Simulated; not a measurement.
# ZrPbO3: energy over two strains, part 3 of 4

A grid of calculations on ZrPbO3 (Pm-3m, No. 221; 5 atoms in the cell), to see where the energy is lowest and how it rises around there.

DFT PBEsol, scalar-relativistic, plane waves, PAW. Earlier steps stand in the parts before.

## (4) The zero of the map

The input, input.yaml:

```yaml
crystal:
  lattice:
    - [4.141156901, 0.0, 0.0]
    - [0.0, 4.141156901, 0.0]
    - [0.0, 0.0, 4.141156901]
  atoms:
    - { symbol: Zr, position: [0.0, 0.0, 0.0] }
    - { symbol: Pb, position: [0.5, 0.5, 0.5] }
    - { symbol: O, position: [0.5, 0.0, 0.0] }
    - { symbol: O, position: [0.0, 0.0, 0.5] }
    - { symbol: O, position: [0.0, 0.5, 0.0] }
basis:
  ecutwfc: 520.0
kpoints:
  mp_grid: { grid: [8, 8, 8] }
hamiltonian:
  xc: pbesol
  pseudopotentials: { kind: paw }
scf:
  occupations: { method: gaussian, width: 0.05 }
output:
  forces: true
  stress: true
  eigenvalues: true
  write_density: true
  write_potential: true
  elf: true
  volumetric_format: npy
```

The run is started by

```console
> dft run input.yaml --threads 1 --pin off --max-ram 2048MiB --backend cpu --events-out ev --progress --plain --runs-dir out
```

Log:

```text
Warning: RAYON_NUM_THREADS=1 ignored (pool sized by the plan → 1); use --threads N
Engine: dft, aarch64-unknown-linux-gnu
Pseudopotentials: kind: paw
Pseudopotential: Zr, paw, valence charge 12, recommended cutoff 420 eV (normal), Zr.paw
Pseudopotential: Pb, paw, valence charge 14, recommended cutoff 420 eV (normal), Pb.paw
Pseudopotential: O, paw, valence charge 6, recommended cutoff 420 eV (normal), O.paw
Functional definition: PBEsol
  exchange = pbesol_x
  correlation = pbesol_c
Crystal: 5 atoms, lattice volume = 71.017 Å³
Basis set: ecut = 520 eV, 1935 PW (Γ), exchange–correlation on 64×64×64 points (8 copies of the dense FFT grid, shifted against one another)
Bands: 27, of which v1, the nominal top of the filled ones, is band 22 counted from 1 (21 counted from 0)
Symmetry: 48 space group operations
Space group: Pm-3m (ITA 221), of the structure as read, at distance tolerance 4.1e-5 Å
k-points: 35 of 512
Non-local potential: Zr, projectors of the file, l = 0: 3, l = 1: 2, l = 2: 2, l = 3: 2
Non-local potential: Pb, projectors of the file, l = 0: 2, l = 1: 2, l = 2: 2, l = 3: 2
Non-local potential: O, projectors of the file, l = 0: 2, l = 1: 2, l = 2: 1
PAW form: soft (Blöchl's): semilocal exchange-correlation on the pseudo side does not see the compensation charge
PAW frozen core: Zr, regenerated for the run's functional, and the local potential with it (the file was generated under x = pbe(κ = 0.804, μ = 0.2195149727645171), c = pbe(β = 0.06672455060314922))
PAW frozen core: Pb, regenerated for the run's functional, and the local potential with it (the file was generated under x = pbe(κ = 0.804, μ = 0.2195149727645171), c = pbe(β = 0.06672455060314922))
PAW frozen core: O, regenerated for the run's functional, and the local potential with it (the file was generated under x = pbe(κ = 0.804, μ = 0.2195149727645171), c = pbe(β = 0.06672455060314922))
PAW one-centre angular grid: Zr, 590 points (default); XC on 64 Gauss nodes
PAW one-centre angular grid: Pb, 590 points (default); XC on 64 Gauss nodes
PAW one-centre angular grid: O, 110 points (default); XC on 64 Gauss nodes
Initial density: superposition of atomic densities (neutral atoms: chi_scale 0, normalization atom), corrected by the library's trained network
Initial wavefunctions: pseudopotential atomic-orbital guess
Functional: x = pbesol(κ = 0.804, μ = 0.12345679012345678), c = pbesol(β = 0.046)
SCF iter   1: F=—  HF=-17570.874276 eV  |F-HF|=—  |Δ(HF+E_count)|=         —  Δρ=1.70e-2  dr2=1.86e-1  ethr=1.77e-3  ⟨swp⟩=6.4  Hψ=4502  notcnv=0
preconditioner: auto → Resta (q_TF=auto, 2.519 Å⁻¹)  ε∞=4.3  [insulator: Δε(μ)=2.122 eV  Ē_g=15.633 eV  σ=0.050 eV  W_gap=1.00  n_scr=18 (ndim 8)  ℏωp=28.6 eV  f_vac=0.000  D(μ)=0.00/eV (n_scr^D=0)  ε∞_Penn≈4.3]
SCF iter   2: F=—  HF=-17570.835205 eV  |F-HF|=—  |Δ(HF+E_count)|=   3.91e-2  Δρ=4.30e-3  dr2=1.47e-2  ethr=4.22e-4  ⟨swp⟩=2.2  Hψ=1499  notcnv=0  defer=31
SCF iter   3: F=—  HF=-17570.832017 eV  |F-HF|=—  |Δ(HF+E_count)|=   3.19e-3  Δρ=1.08e-3  dr2=6.21e-4  ethr=3.35e-5  ⟨swp⟩=2.0  Hψ=1236  notcnv=0  defer=35
SCF iter   4: F=—  HF=-17570.831898 eV  |F-HF|=—  |Δ(HF+E_count)|=   1.19e-4  Δρ=1.28e-4  dr2=6.35e-6  ethr=1.41e-6  ⟨swp⟩=2.0  Hψ=1495  notcnv=0  defer=35
SCF iter   5: F=—  HF=-17570.831902 eV  |F-HF|=—  |Δ(HF+E_count)|=   4.23e-6  Δρ=2.54e-5  dr2=4.14e-7  ethr=1.44e-8  ⟨swp⟩=2.3  Hψ=1489  notcnv=0  defer=35
SCF iter   6: F=-17570.831902 eV  HF=-17570.831902 eV  |F-HF|=5.28e-9  |Δ(HF+E_count)|=   2.64e-8  Δρ=5.52e-6  dr2=1.40e-8  ethr=2.27e-10  ⟨swp⟩=13.3  Hψ=6805  notcnv=0
SCF 1 converged in 6 iterations: F = -17570.831902 eV  dr2 = 1.40e-8
SCF converged after 6 iterations
Free energy (F): -17570.831902 eV
Harris-Foulkes:  -17570.831902 eV  (|F-HF|=5.28e-9)
Internal energy: -17570.831902 eV  (E = F + TS)
E sigma→0 (E₀):  -17570.831902 eV
Fermi energy:    10.780031 eV
--- Per-component energies (eV) ---
  E_band       = -120.662800
  E_kinetic    = 1145.319599
  E_local      = -2487.874778  (includes V_loc(G=0)·N_el)
  E_nonlocal   = 574.322108
  E_hartree    = 884.680554
  E_xc         = -600.621770
  E_vxc        = -606.593689  (∫ρ·V_xc dr)
  E_paw        = -13607.324606  (= ΣΔE_a)
  E_vpaw       = -515.199215  (= ΣTr[D̂ρ^β])
  E_aug_tail   = 0.002204  (compensation charges beyond the density's cutoff)
  E_ewald      = -3479.668914
  E_core_change = 0.333701  (= ΣΔE_core)
  E_smearing   = -0.000000  (= −TS)
  E_closure    = 0.000000  (closes the sum)
  Σ components = -17570.831902   (vs F -17570.831902, Δ=0.00e0)
--- Forces (eV/Å), atoms counted from 1 ---
  atom   1  Zr     0.00000000     0.00000000    -0.00000000
  atom   2  Pb     0.00000000    -0.00000000    -0.00000000
  atom   3  O     -0.00000000    -0.00000000     0.00000000
  atom   4  O      0.00000000    -0.00000000     0.00000000
  atom   5  O      0.00000000     0.00000000    -0.00000000
  max |Σ_I F_I| component: 1.01e-28 eV/Å
--- Stress (GPa, compression-positive) ---
       -0.000377      -0.000000       0.000000
       -0.000000      -0.000377       0.000000
        0.000000       0.000000      -0.000377
  P = ⅓ Tr σ = -0.0004 GPa (-0.004 kbar)
--- Band table (eV; the first three rows and the last of 35) ---
  k-point 0: bands = ["-37.1212", "-15.3678", "-15.3678", "-15.3678", "-7.1252", "-6.7097", "-6.7097", "-6.0251", "-6.0251", "-6.0251", "-5.8606", "-5.8606", "3.4121", "7.0570", "7.0570", "7.0570", "8.5746", "8.5746", "8.5746", "9.2238", "9.2238", "9.2238", "13.3049", "13.3049", "13.3049", "16.0968", "16.0968"]
  k-point 1: bands = ["-37.1207", "-15.4141", "-15.3667", "-15.3667", "-7.0541", "-6.6865", "-6.6193", "-6.0281", "-6.0281", "-6.0248", "-5.8853", "-5.8383", "3.2632", "7.0708", "7.0708", "7.1891", "8.4672", "8.4672", "8.5366", "8.8103", "9.1943", "9.1943", "13.3115", "13.6180", "13.6180", "15.2449", "16.0124"]
  k-point 2: bands = ["-37.1193", "-15.5220", "-15.3641", "-15.3641", "-6.9390", "-6.6235", "-6.3746", "-6.0351", "-6.0351", "-6.0240", "-5.9519", "-5.7400", "2.9513", "6.9248", "7.0847", "7.0847", "8.2450", "8.2450", "8.4475", "8.5756", "9.1703", "9.1703", "13.3274", "13.8305", "14.2782", "14.2782", "15.8902"]
  k-point 34: bands = ["-37.1098", "-15.6460", "-15.6460", "-15.6460", "-6.2682", "-6.2682", "-6.2682", "-5.9937", "-5.9937", "-5.1589", "-5.1589", "-5.1589", "3.6751", "4.9815", "4.9815", "4.9815", "5.6920", "5.6920", "6.0671", "9.5861", "9.5861", "9.5861", "15.2981", "15.2981", "15.2981", "16.8962", "16.8962"]
```

Run time: 13 s. Hardware: 1 thread of Arm Neoverse N1, shared host; peak memory 0.38 GiB.

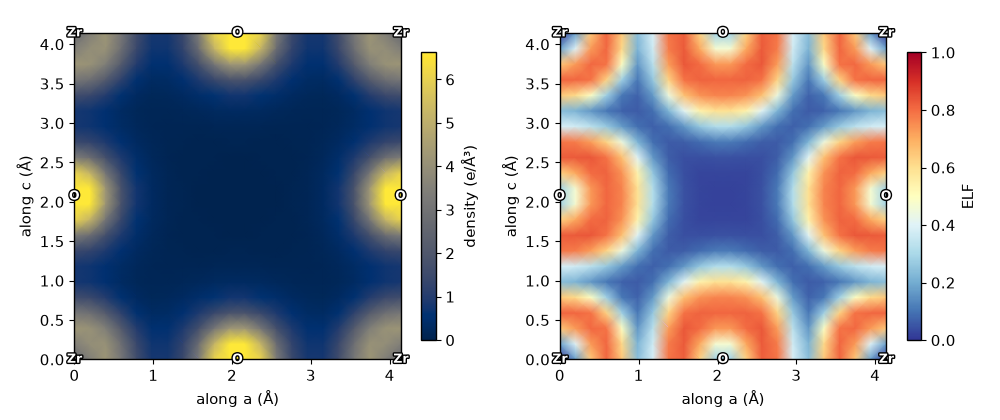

Density (left) and ELF (right) in a lattice plane of the grid's cell (edges 4.14 and 4.14 Å, at 0.000 of the third edge), which holds Zr and O. Only atoms in the plane are labelled; the density scale stops at 6.62 e/Å³. Both are smooth fields of the valence electrons: close to the nuclei they are not physical.

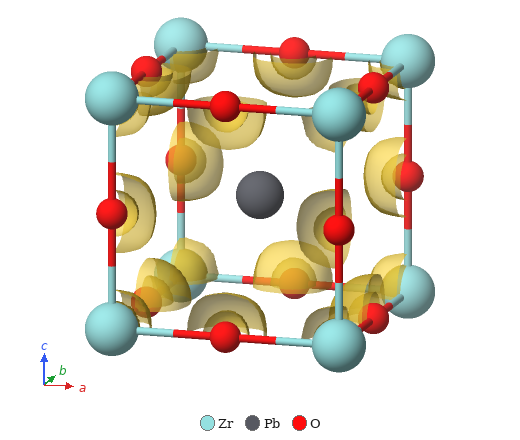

Surface of ELF = 0.77, drawn in one cell.

The highest ELF values outside the cores: 0.83 in the shell around O, 0.6 Å from O.

## (5) Plan of the scan

The energy is mapped over two homogeneous strains (x along [1 0 0], y along [0 1 0], z along [0 0 1] of the conventional cell).

- engineering shear strain xz: 7 values from −8.0 to 8.0 %
- normal strain along z: 7 values from −4.00 to 4.00 %

Nothing else is relaxed (symmetry fixes all fractional coordinates). Energies count from the relaxed crystal. Points are written as (first, second).

Of the runs on the grid, 7 are shown in the steps below; the others differ only in the two coordinates.

## (6) The run at (−2.7 %, −1.33 %)

input.yaml, as its differences from that of step 4:

```diff
@@ -2,5 +2,5 @@
   lattice:
-    - [4.141156901, 0.0, 0.0]
+    - [4.141156901, 0.0, -0.0552844446]
     - [0.0, 4.141156901, 0.0]
-    - [0.0, 0.0, 4.141156901]
+    - [-0.0552844446, 0.0, 4.0860795142]
   atoms:
@@ -24,5 +24 @@
   eigenvalues: true
-  write_density: true
-  write_potential: true
-  elf: true
-  volumetric_format: npy
```

The run is started by

```console
> dft run input.yaml --threads 1 --pin off --max-ram 2048MiB --backend cpu --events-out ev --progress --plain --runs-dir out
```

Log (excerpt; [...] marks lines left out):

```text
Warning: RAYON_NUM_THREADS=1 ignored (pool sized by the plan → 1); use --threads N
[...]
[... 5 set-up lines as earlier in the session ...]
[...]
Crystal: 5 atoms, lattice volume = 70.060 Å³
[...]
  atom   2  Pb     0.00000000     0.00000000     0.00000000
  atom   3  O      0.00000000     0.00000000     0.00000000
  atom   4  O     -0.00000000     0.00000000     0.00000000
  atom   5  O      0.00000000     0.00000000    -0.00000000
[...]
--- Stress (GPa, compression-positive) ---
        1.290504       0.000000       1.750759
        0.000000       1.289303       0.000000
        1.750759       0.000000       4.669858
  P = ⅓ Tr σ = 2.4166 GPa (24.166 kbar)
--- Band table (eV; the first three rows and the last of 170) ---
[... band rows left out ...]
[...]
```

It took 41 s on 1 thread of Arm Neoverse N1, shared host; peak memory 0.56 GiB.

On the map this point reads 4.8 meV/atom.

## (7) Grid point (−2.7 %, 1.33 %)

input.yaml, as its differences from that of step 6:

```diff
@@ -4,3 +4,3 @@
     - [0.0, 4.141156901, 0.0]
-    - [-0.0552844446, 0.0, 4.0860795142]
+    - [-0.0552844446, 0.0, 4.1962342878]
   atoms:
```

The run is started by

```console
> dft run input.yaml --threads 1 --pin off --max-ram 2048MiB --backend cpu --events-out ev --progress --plain --runs-dir out
```

Log (excerpt; [...] marks lines left out):

```text
Warning: RAYON_NUM_THREADS=1 ignored (pool sized by the plan → 1); use --threads N
[...]
[... 5 set-up lines as earlier in the session ...]
[...]
Crystal: 5 atoms, lattice volume = 71.949 Å³
[...]
  atom   2  Pb     0.00000000     0.00000000     0.00000000
  atom   3  O      0.00000000     0.00000000     0.00000000
  atom   4  O      0.00000000     0.00000000     0.00000000
  atom   5  O      0.00000000     0.00000000     0.00000000
[...]
--- Stress (GPa, compression-positive) ---
       -1.166196      -0.000000       1.705951
       -0.000000      -1.156126      -0.000000
        1.705951      -0.000000      -3.990249
  P = ⅓ Tr σ = -2.1042 GPa (-21.042 kbar)
--- Band table (eV; the first three rows and the last of 170) ---
[... band rows left out ...]
[...]
```

Wall time 39 s (1 thread of Arm Neoverse N1, shared host); peak memory 0.59 GiB.

On the map this point reads 4.4 meV/atom.

## (8) Point (−2.7 %, −4.00 %)

input.yaml, as its differences from that of step 7:

```diff
@@ -4,3 +4,3 @@
     - [0.0, 4.141156901, 0.0]
-    - [-0.0552844446, 0.0, 4.1962342878]
+    - [-0.0552844446, 0.0, 3.975510625]
   atoms:
```

The run is started by

```console
> dft run input.yaml --threads 1 --pin off --max-ram 2048MiB --backend cpu --events-out ev --progress --plain --runs-dir out
```

Log (excerpt; [...] marks lines left out):

```text
[...]
SCF converged after 6 iterations
Free energy (F): -17570.687247 eV
[...]
E sigma→0 (E₀):  -17570.687247 eV
Fermi energy:    11.433541 eV
[...]
--- Forces (eV/Å), atoms counted from 1 ---
  atom   1  Zr     0.00000000     0.00000000     0.00000000
  atom   2  Pb     0.00000000    -0.00000000    -0.00000000
  atom   3  O      0.00000000    -0.00000000     0.00000000
  atom   4  O      0.00000000    -0.00000000    -0.00000000
  atom   5  O     -0.00000000    -0.00000000     0.00000000
[...]
--- Stress (GPa, compression-positive) ---
        4.067842      -0.000000       1.765861
       -0.000000       4.052622       0.000000
        1.765861       0.000000      16.229078
  P = ⅓ Tr σ = 8.1165 GPa (81.165 kbar)
--- Band table (eV; the first three rows and the last of 170) ---
[... band rows left out ...]
[...]
```

Wall time 40 s (1 thread of Arm Neoverse N1, shared host); peak memory 0.58 GiB.

That is 28.9 meV/atom from the zero.

## (9) Point (−2.7 %, 4.00 %)

input.yaml, as its differences from that of step 8:

```diff
@@ -4,3 +4,3 @@
     - [0.0, 4.141156901, 0.0]
-    - [-0.0552844446, 0.0, 3.975510625]
+    - [-0.0552844446, 0.0, 4.306803177]
   atoms:
```

The run is started by

```console
> dft run input.yaml --threads 1 --pin off --max-ram 2048MiB --backend cpu --events-out ev --progress --plain --runs-dir out
```

Log (excerpt; [...] marks lines left out):

```text
[...]
SCF converged after 6 iterations
Free energy (F): -17570.722784 eV
[...]
E sigma→0 (E₀):  -17570.722784 eV
Fermi energy:    10.168606 eV
[...]
--- Forces (eV/Å), atoms counted from 1 ---
  atom   1  Zr    -0.00000000     0.00000000     0.00000000
  atom   2  Pb     0.00000000    -0.00000000    -0.00000000
  atom   3  O     -0.00000000    -0.00000000    -0.00000000
  atom   4  O     -0.00000000     0.00000000     0.00000000
  atom   5  O      0.00000000     0.00000000     0.00000000
[...]
--- Stress (GPa, compression-positive) ---
       -3.342131      -0.000000       1.641293
       -0.000000      -3.322805      -0.000000
        1.641293      -0.000000     -10.429517
  P = ⅓ Tr σ = -5.6982 GPa (-56.982 kbar)
--- Band table (eV; the first three rows and the last of 170) ---
[... band rows left out ...]
[...]
```

It took 43 s on 1 thread of Arm Neoverse N1, shared host; peak memory 0.6 GiB.

That is 21.8 meV/atom from the zero.

(Continued in part 4 of 4.)
